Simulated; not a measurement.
# Run report: TiSi2, geometry relaxation (part 1 of 2)

TiSi2 (Cmcm, 6 atoms in the cell), computed with DFT PBEsol, scalar-relativistic, plane waves, PAW, no spin polarisation.

The structure was made by swapping elements on the sites of another compound; it need not be a known phase. It belongs to a series of runs on one base structure; here: Zr -> Ti on all its sites, cell and atoms relaxed. Figures and captions count atoms from 1; the log counts them from 0 in places.

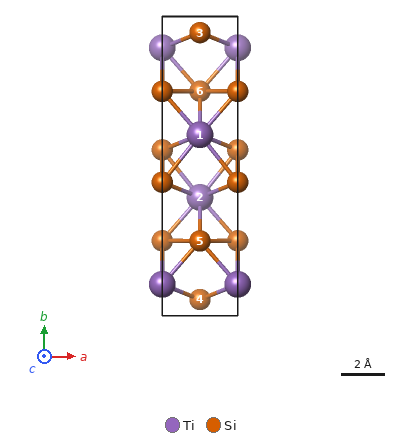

The starting structure (ball-and-stick view of the cell 2 times as large as that of the calculation, set on its symmetry axes, along the c axis; atoms are numbered from 1 in the order of the input). An atom can appear more than once, as a periodic image. Near neighbours in the periodic cell (some may lie outside the picture): Ti has 10 Si at 2.63 to 2.88 Å; Si has 2 Si at 2.35 Å and 6 Ti at 2.63 to 2.88 Å; Si has 4 Si at 2.53 Å and 4 Ti at 2.73 Å.

## Input file
```yaml
crystal:
  lattice:
    - [1.7902722472, -7.0971893622, 0.0]
    - [1.7902722472, 7.0971893622, 0.0]
    - [0.0, 0.0, 3.5634976837]
  atoms:
    - { symbol: Ti, position: [0.8952826017, 0.1047173983, 0.75] }
    - { symbol: Ti, position: [0.1047173983, 0.8952826017, 0.25] }
    - { symbol: Si, position: [0.5539585034, 0.4460414966, 0.75] }
    - { symbol: Si, position: [0.4460414966, 0.5539585034, 0.25] }
    - { symbol: Si, position: [0.2502317899, 0.7497682101, 0.75] }
    - { symbol: Si, position: [0.7497682101, 0.2502317899, 0.25] }
basis:
  ecutwfc: 420
kpoints:
  mp_grid: { grid: [6, 6, 6] }
hamiltonian:
  xc: pbesol
scf:
  occupations: { method: gaussian, width: 0.1 }
output:
  forces: true
  stress: true
  eigenvalues: true
relax:
  adjacent_minimum: "off"
  f_tol: 0.05
  max_steps: 60
  cell: { stress_tol: 0.5 }
```

Command:
```bash
dft run input.yaml --threads 2 --pin off --max-ram 5120MiB --backend cpu --events-out ev --progress --plain --runs-dir out
```

## The program's output
```
basis.fft_grid_basis auto: the FFT boxes are laid along the combinations [[1, 1, 0], [0, 1, 0], [0, 0, 1]] of the cell's own vectors, 3.581, 7.320 and 3.563 Å long. The dense box has 24×50×24 points. Along the cell's own vectors, as sized, it would have 50×50×24, 2.08 times as many. Of the 8 symmetry operations that the crystal satisfies within crystal.symmetry.tolerance (time reversal apart; of a slab, those that keep its plane) the dense box along the cell's own vectors carries 8, and the one as laid loses 4 of those. basis.fft_grid_basis: typed keeps the cell's own vectors: state it where this run's energies or levels are differenced outside the engine with another run's, or held beside a run that keeps those vectors.
Engine: dft, x86_64-unknown-linux-gnu
Pseudopotentials: kind: paw
Pseudopotential: Ti, paw, valence charge 12, recommended cutoff 420 eV (normal), Ti.paw
Pseudopotential: Si, paw, valence charge 4, recommended cutoff 420 eV (normal), Si.paw
Functional definition: PBEsol
  exchange = pbesol_x
  correlation = pbesol_c
Crystal: 6 atoms, lattice volume = 90.555 Å³
Basis set: ecut = 420 eV, 1745 PW (Γ), FFT grids on a1+a2, a2, a3, exchange–correlation on 48×100×48 points (8 copies of the dense FFT grid, shifted against one another)
Bands: 26, of which v1, the nominal top of the filled ones, is band 20 counted from 1 (19 counted from 0)
Symmetry: 8 space group operations
Space group: Cmcm (ITA 63), of the structure as read, at distance tolerance 4.5e-5 Å
k-points: 52 of 216
Non-local potential: Ti, projectors of the file, l = 0: 3, l = 1: 2, l = 2: 3, l = 3: 1
Non-local potential: Si, projectors of the file, l = 0: 2, l = 1: 2, l = 2: 2
PAW form: soft (Blöchl's): semilocal exchange-correlation on the pseudo side does not see the compensation charge
PAW frozen core: Ti, regenerated for the run's functional, and the local potential with it (the file was generated under x = pbe(κ = 0.804, μ = 0.2195149727645171), c = pbe(β = 0.06672455060314922))
PAW frozen core: Si, regenerated for the run's functional, and the local potential with it (the file was generated under x = pbe(κ = 0.804, μ = 0.2195149727645171), c = pbe(β = 0.06672455060314922))
PAW one-centre angular grid: Ti, 590 points (default); XC on 64 Gauss nodes
PAW one-centre angular grid: Si, 110 points (default); XC on 64 Gauss nodes
Initial density: superposition of atomic densities (neutral atoms: chi_scale 0, normalization atom), corrected by the library's trained network
Initial wavefunctions: pseudopotential atomic-orbital guess
Functional: x = pbesol(κ = 0.804, μ = 0.12345679012345678), c = pbesol(β = 0.046)
SCF iter   1: F=—  HF=-7437.511631 eV  |F-HF|=—  |Δ(HF+E_count)|=         —  Δρ=3.96e-3  dr2=2.13e-2  ethr=1.77e-3  ⟨swp⟩=6.2  Hψ=6706  notcnv=0
preconditioner: auto → Kerker (q_TF=auto, 2.381 Å⁻¹)  [metal: Δε(μ)=0.039 eV  Ē_g=6.150 eV  σ=0.100 eV  W_gap=0.21  n_scr=18 (ndim 8)  ℏωp=19.1 eV  f_vac=0.000  D(μ)=2.15/eV (n_scr^D=14)]
SCF iter   2: F=—  HF=-7437.508804 eV  |F-HF|=—  |Δ(HF+E_count)|=   2.83e-3  Δρ=2.21e-3  dr2=7.73e-3  ethr=5.33e-5  ⟨swp⟩=1.1  Hψ=1772  notcnv=0
SCF iter   3: F=—  HF=-7437.507505 eV  |F-HF|=—  |Δ(HF+E_count)|=   1.30e-3  Δρ=2.31e-4  dr2=1.38e-4  ethr=1.93e-5  ⟨swp⟩=2.7  Hψ=1887  notcnv=0
SCF iter   4: F=—  HF=-7437.507476 eV  |F-HF|=—  |Δ(HF+E_count)|=   2.90e-5  Δρ=6.63e-5  dr2=8.80e-6  ethr=3.46e-7  ⟨swp⟩=2.3  Hψ=1788  notcnv=0
SCF iter   5: F=—  HF=-7437.507624 eV  |F-HF|=—  |Δ(HF+E_count)|=   1.48e-4  Δρ=2.07e-5  dr2=6.66e-7  ethr=2.20e-8  ⟨swp⟩=2.2  Hψ=1745  notcnv=0  defer=2
SCF iter   6: F=-7437.507624 eV  HF=-7437.507624 eV  |F-HF|=8.03e-8  |Δ(HF+E_count)|=   8.90e-8  Δρ=8.99e-6  dr2=8.88e-8  ethr=2.50e-10  ⟨swp⟩=7.9  Hψ=6159  notcnv=0
SCF 1 converged in 6 iterations: F = -7437.507624 eV  dr2 = 8.88e-8
  greatest PAW one-centre occupation: 0.999 electrons in one spin orbital (limit 2), on the Ti atom at site 1 (counted from 0), in its partial waves of l = 0
relax step   1: F+E_penalty+E_count = -7437.50762350 eV  Δ(F+E_penalty+E_count) = +0.000e0 eV  max|allowed force component| = 6.061e-1 eV/Å  Δτ_max = 0.0000 Å  P = -7.935 GPa  Ω = 90.555 Å³  (6 SCF iters, dr2 threshold 1.00e-7 eV, accepted)
Crystal: 6 atoms, lattice volume = 84.236 Å³
Basis set: ecut = 420 eV, 1661 PW (Γ), FFT grids on a1+a2, a2, a3, exchange–correlation on 48×100×48 points (8 copies of the dense FFT grid, shifted against one another)
Initial density: handed on by an earlier stage of this run
Initial wavefunctions: those handed on with the density
iter 1 solved again at ethr=2.61e-4 eV; its pass at ethr=3.10e-3 eV (dr2=1.05e-1 eV) is discarded
SCF iter   1: F=—  HF=-7437.799504 eV  |F-HF|=—  |Δ(HF+E_count)|=         —  Δρ=7.53e-3  dr2=1.03e-1  ethr=2.61e-4  ⟨swp⟩=1.0  Hψ=7327  notcnv=0
preconditioner: auto → Kerker (q_TF=auto, 2.410 Å⁻¹)  [metal: Δε(μ)=0.004 eV  Ē_g=6.450 eV  σ=0.100 eV  W_gap=0.02  n_scr=18 (ndim 8)  ℏωp=19.8 eV  f_vac=0.000  D(μ)=2.13/eV (n_scr^D=14)]
SCF iter   2: F=—  HF=-7437.785745 eV  |F-HF|=—  |Δ(HF+E_count)|=   1.38e-2  Δρ=3.54e-3  dr2=2.52e-2  ethr=2.58e-4  ⟨swp⟩=2.0  Hψ=1688  notcnv=0
SCF iter   3: F=—  HF=-7437.780063 eV  |F-HF|=—  |Δ(HF+E_count)|=   5.68e-3  Δρ=8.12e-4  dr2=1.49e-3  ethr=6.31e-5  ⟨swp⟩=2.3  Hψ=1731  notcnv=0
SCF iter   4: F=—  HF=-7437.779750 eV  |F-HF|=—  |Δ(HF+E_count)|=   3.12e-4  Δρ=2.26e-4  dr2=6.30e-5  ethr=3.73e-6  ⟨swp⟩=2.1  Hψ=1850  notcnv=0
SCF iter   5: F=—  HF=-7437.779857 eV  |F-HF|=—  |Δ(HF+E_count)|=   1.07e-4  Δρ=4.68e-5  dr2=3.77e-6  ethr=1.57e-7  ⟨swp⟩=2.1  Hψ=1760  notcnv=0
SCF iter   6: F=-7437.779856 eV  HF=-7437.779856 eV  |F-HF|=5.79e-8  |Δ(HF+E_count)|=   4.18e-7  Δρ=9.35e-6  dr2=9.21e-8  ethr=1.50e-9  ⟨swp⟩=6.4  Hψ=6146  notcnv=0
SCF 2 converged in 6 iterations: F = -7437.779856 eV  dr2 = 9.21e-8
relax step   2: F+E_penalty+E_count = -7437.77985635 eV  Δ(F+E_penalty+E_count) = -2.722e-1 eV  max|allowed force component| = 3.491e-1 eV/Å  Δτ_max = 0.0533 Å  P = -0.415 GPa  Ω = 84.236 Å³  energy of the carried Pulay correction = +1.094e-3 eV  (6 SCF iters, dr2 threshold 6.00e-7 eV, accepted)
Crystal: 6 atoms, lattice volume = 83.071 Å³
Basis set: ecut = 420 eV, 1629 PW (Γ), FFT grids on a1+a2, a2, a3, exchange–correlation on 48×100×48 points (8 copies of the dense FFT grid, shifted against one another)
iter 1 solved again at ethr=2.33e-4 eV; its pass at ethr=3.10e-3 eV (dr2=9.32e-2 eV) is discarded
SCF iter   1: F=—  HF=-7437.812444 eV  |F-HF|=—  |Δ(HF+E_count)|=         —  Δρ=4.87e-3  dr2=9.68e-2  ethr=2.33e-4  ⟨swp⟩=1.0  Hψ=7200  notcnv=0
preconditioner: auto → Kerker (q_TF=auto, 2.415 Å⁻¹)  [metal: Δε(μ)=0.092 eV  Ē_g=6.539 eV  σ=0.100 eV  W_gap=0.41  n_scr=18 (ndim 8)  ℏωp=20.0 eV  f_vac=0.000  D(μ)=1.67/eV (n_scr^D=10)]
SCF iter   2: F=—  HF=-7437.802947 eV  |F-HF|=—  |Δ(HF+E_count)|=   9.50e-3  Δρ=2.63e-3  dr2=3.57e-2  ethr=2.33e-4  ⟨swp⟩=1.1  Hψ=1357  notcnv=0
SCF iter   3: F=—  HF=-7437.796881 eV  |F-HF|=—  |Δ(HF+E_count)|=   6.07e-3  Δρ=5.71e-4  dr2=1.39e-3  ethr=8.93e-5  ⟨swp⟩=2.1  Hψ=1651  notcnv=0
SCF iter   4: F=—  HF=-7437.796641 eV  |F-HF|=—  |Δ(HF+E_count)|=   2.40e-4  Δρ=2.14e-4  dr2=4.11e-5  ethr=3.47e-6  ⟨swp⟩=2.0  Hψ=1754  notcnv=0
SCF iter   5: F=—  HF=-7437.796748 eV  |F-HF|=—  |Δ(HF+E_count)|=   1.06e-4  Δρ=4.35e-5  dr2=1.70e-6  ethr=1.03e-7  ⟨swp⟩=2.1  Hψ=1867  notcnv=0
SCF iter   6: F=-7437.796747 eV  HF=-7437.796747 eV  |F-HF|=4.27e-8  |Δ(HF+E_count)|=   3.12e-7  Δρ=9.54e-6  dr2=6.41e-8  ethr=1.50e-9  ⟨swp⟩=6.8  Hψ=6393  notcnv=0
SCF 3 converged in 6 iterations: F = -7437.796747 eV  dr2 = 6.41e-8
relax step   3: F+E_penalty+E_count = -7437.79674725 eV  Δ(F+E_penalty+E_count) = -1.689e-2 eV  max|allowed force component| = 1.693e-1 eV/Å  Δτ_max = 0.0388 Å  P = +0.550 GPa  Ω = 83.071 Å³  energy of the carried Pulay correction = +1.305e-3 eV  (6 SCF iters, dr2 threshold 6.00e-7 eV, accepted)
Crystal: 6 atoms, lattice volume = 83.479 Å³
Basis set: ecut = 420 eV, 1625 PW (Γ), FFT grids on a1+a2, a2, a3, exchange–correlation on 48×100×48 points (8 copies of the dense FFT grid, shifted against one another)
iter 1 solved again at ethr=3.72e-5 eV; its pass at ethr=3.10e-3 eV (dr2=1.49e-2 eV) is discarded
SCF iter   1: F=—  HF=-7437.803899 eV  |F-HF|=—  |Δ(HF+E_count)|=         —  Δρ=1.77e-3  dr2=1.50e-2  ethr=3.72e-5  ⟨swp⟩=1.0  Hψ=5994  notcnv=0
preconditioner: auto → Kerker (q_TF=auto, 2.413 Å⁻¹)  [metal: Δε(μ)=0.054 eV  Ē_g=6.540 eV  σ=0.100 eV  W_gap=0.30  n_scr=18 (ndim 8)  ℏωp=19.9 eV  f_vac=0.000  D(μ)=1.66/eV (n_scr^D=10)]
SCF iter   2: F=—  HF=-7437.802287 eV  |F-HF|=—  |Δ(HF+E_count)|=   1.61e-3  Δρ=1.11e-3  dr2=6.52e-3  ethr=3.72e-5  ⟨swp⟩=1.0  Hψ=1352  notcnv=0
SCF iter   3: F=—  HF=-7437.801059 eV  |F-HF|=—  |Δ(HF+E_count)|=   1.23e-3  Δρ=1.77e-4  dr2=2.58e-5  ethr=1.63e-5  ⟨swp⟩=2.0  Hψ=1779  notcnv=0
SCF iter   4: F=—  HF=-7437.801180 eV  |F-HF|=—  |Δ(HF+E_count)|=   1.21e-4  Δρ=7.46e-5  dr2=5.04e-6  ethr=6.45e-8  ⟨swp⟩=2.1  Hψ=1965  notcnv=0
iter 5 did not close the SCF: its close was put off for the readings that it lacked (scf_convergence_deferred on its scf_iter line)
SCF iter   5: F=-7437.801178 eV  HF=-7437.801179 eV  |F-HF|=4.29e-7  |Δ(HF+E_count)|=   1.18e-6  Δρ=1.42e-5  dr2=5.08e-7  ethr=1.26e-8  ⟨swp⟩=2.1  Hψ=1918  notcnv=0
SCF iter   6: F=-7437.801178 eV  HF=-7437.801178 eV  |F-HF|=4.72e-9  |Δ(HF+E_count)|=   8.00e-8  Δρ=3.11e-6  dr2=8.41e-9  ethr=1.27e-9  ⟨swp⟩=3.8  Hψ=5478  notcnv=0
SCF 4 converged in 6 iterations: F = -7437.801178 eV  dr2 = 8.41e-9
relax step   4: F+E_penalty+E_count = -7437.80117844 eV  Δ(F+E_penalty+E_count) = -4.431e-3 eV  max|allowed force component| = 1.655e-2 eV/Å  Δτ_max = 0.0135 Å  P = -0.131 GPa  Ω = 83.479 Å³  energy of the carried Pulay correction = +1.231e-3 eV  (6 SCF iters, dr2 threshold 6.00e-7 eV, accepted)
Basis set: ecut = 420 eV, 1625 PW (Γ), FFT grids on a1+a2, a2, a3, exchange–correlation on 48×96×48 points (8 copies of the dense FFT grid, shifted against one another)
Initial wavefunctions: pseudopotential atomic-orbital guess (no wavefunctions were taken with the density)
iter 1 solved again at ethr=5.50e-8 eV; its pass at ethr=3.10e-3 eV (dr2=2.20e-5 eV) is discarded
SCF iter   1: F=—  HF=-7437.800300 eV  |F-HF|=—  |Δ(HF+E_count)|=         —  Δρ=5.89e-5  dr2=3.43e-7  ethr=5.50e-8  ⟨swp⟩=3.1  Hψ=10114  notcnv=0
preconditioner: auto → Kerker (q_TF=auto, 2.413 Å⁻¹)  [metal: Δε(μ)=0.043 eV  Ē_g=6.537 eV  σ=0.100 eV  W_gap=0.24  n_scr=18 (ndim 8)  ℏωp=19.9 eV  f_vac=0.000  D(μ)=1.65/eV (n_scr^D=10)]
SCF iter   2: F=—  HF=-7437.800407 eV  |F-HF|=—  |Δ(HF+E_count)|=   1.07e-4  Δρ=3.04e-5  dr2=8.56e-8  ethr=8.58e-10  ⟨swp⟩=2.1  Hψ=2004  notcnv=0
iter 3 did not close the SCF: its close was put off for the readings that it lacked (scf_convergence_deferred on its scf_iter line)
SCF iter   3: F=-7437.800407 eV  HF=-7437.800407 eV  |F-HF|=3.17e-10  |Δ(HF+E_count)|=   1.47e-7  Δρ=3.22e-6  dr2=2.91e-9  ethr=2.14e-10  ⟨swp⟩=2.4  Hψ=2399  notcnv=0
iter 4 did not close the SCF: its close was put off for the readings that it lacked (scf_convergence_deferred on its scf_iter line)
SCF iter   4: F=-7437.800407 eV  HF=-7437.800407 eV  |F-HF|=1.02e-10  |Δ(HF+E_count)|=   1.02e-9  Δρ=5.12e-7  dr2=2.10e-10  ethr=7.27e-12  ⟨swp⟩=2.8  Hψ=2206  notcnv=0
iter 5 did not close the SCF: its close was put off for the readings that it lacked (scf_convergence_deferred on its scf_iter line)
SCF iter   5: F=-7437.800407 eV  HF=-7437.800407 eV  |F-HF|=3.64e-12  |Δ(HF+E_count)|=  2.91e-11  Δρ=7.63e-8  dr2=5.64e-12  ethr=1.00e-12  ⟨swp⟩=2.0  Hψ=1743  notcnv=0
SCF iter   6: F=-7437.800407 eV  HF=-7437.800407 eV  |F-HF|=0.00e0  |Δ(HF+E_count)|=    0.00e0  Δρ=2.50e-8  dr2=9.08e-13  ethr=1.00e-12  ⟨swp⟩=1.1  Hψ=2970  notcnv=0
SCF 5 converged in 6 iterations: F = -7437.800407 eV  dr2 = 9.08e-13
relax step   5: F+E_penalty+E_count = -7437.80040721 eV  Δ(F+E_penalty+E_count) = +7.712e-4 eV  max|allowed force component| = 1.647e-2 eV/Å  Δτ_max = 0.0000 Å  P = -0.144 GPa  Ω = 83.479 Å³  stress off target by 4.91e-1 GPa  SCF on the basis re-selected at this cell (its energy is not comparable with the rows above)  (6 SCF iters)
```

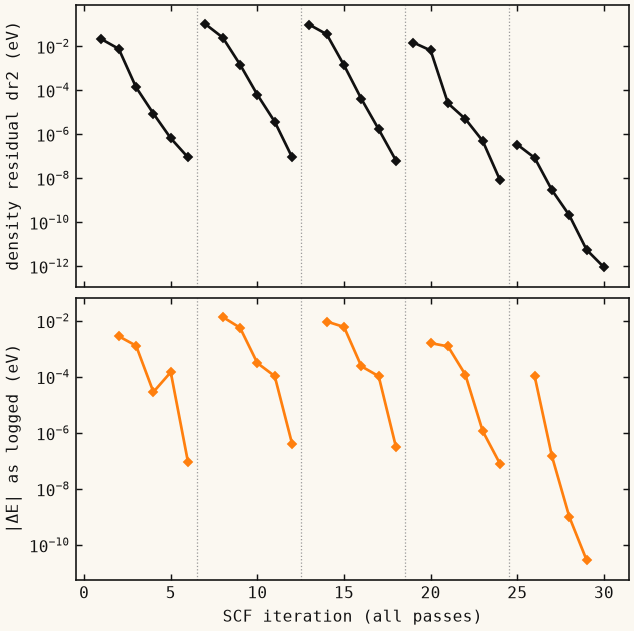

Convergence of the self-consistent field: density residual dr2 and size of the energy change against the SCF iteration. The dotted lines part the SCF passes of the relaxation: geometry steps, rejected trials and re-solves on a re-selected basis. The 5 passes take 6 iterations each, 30 in all.
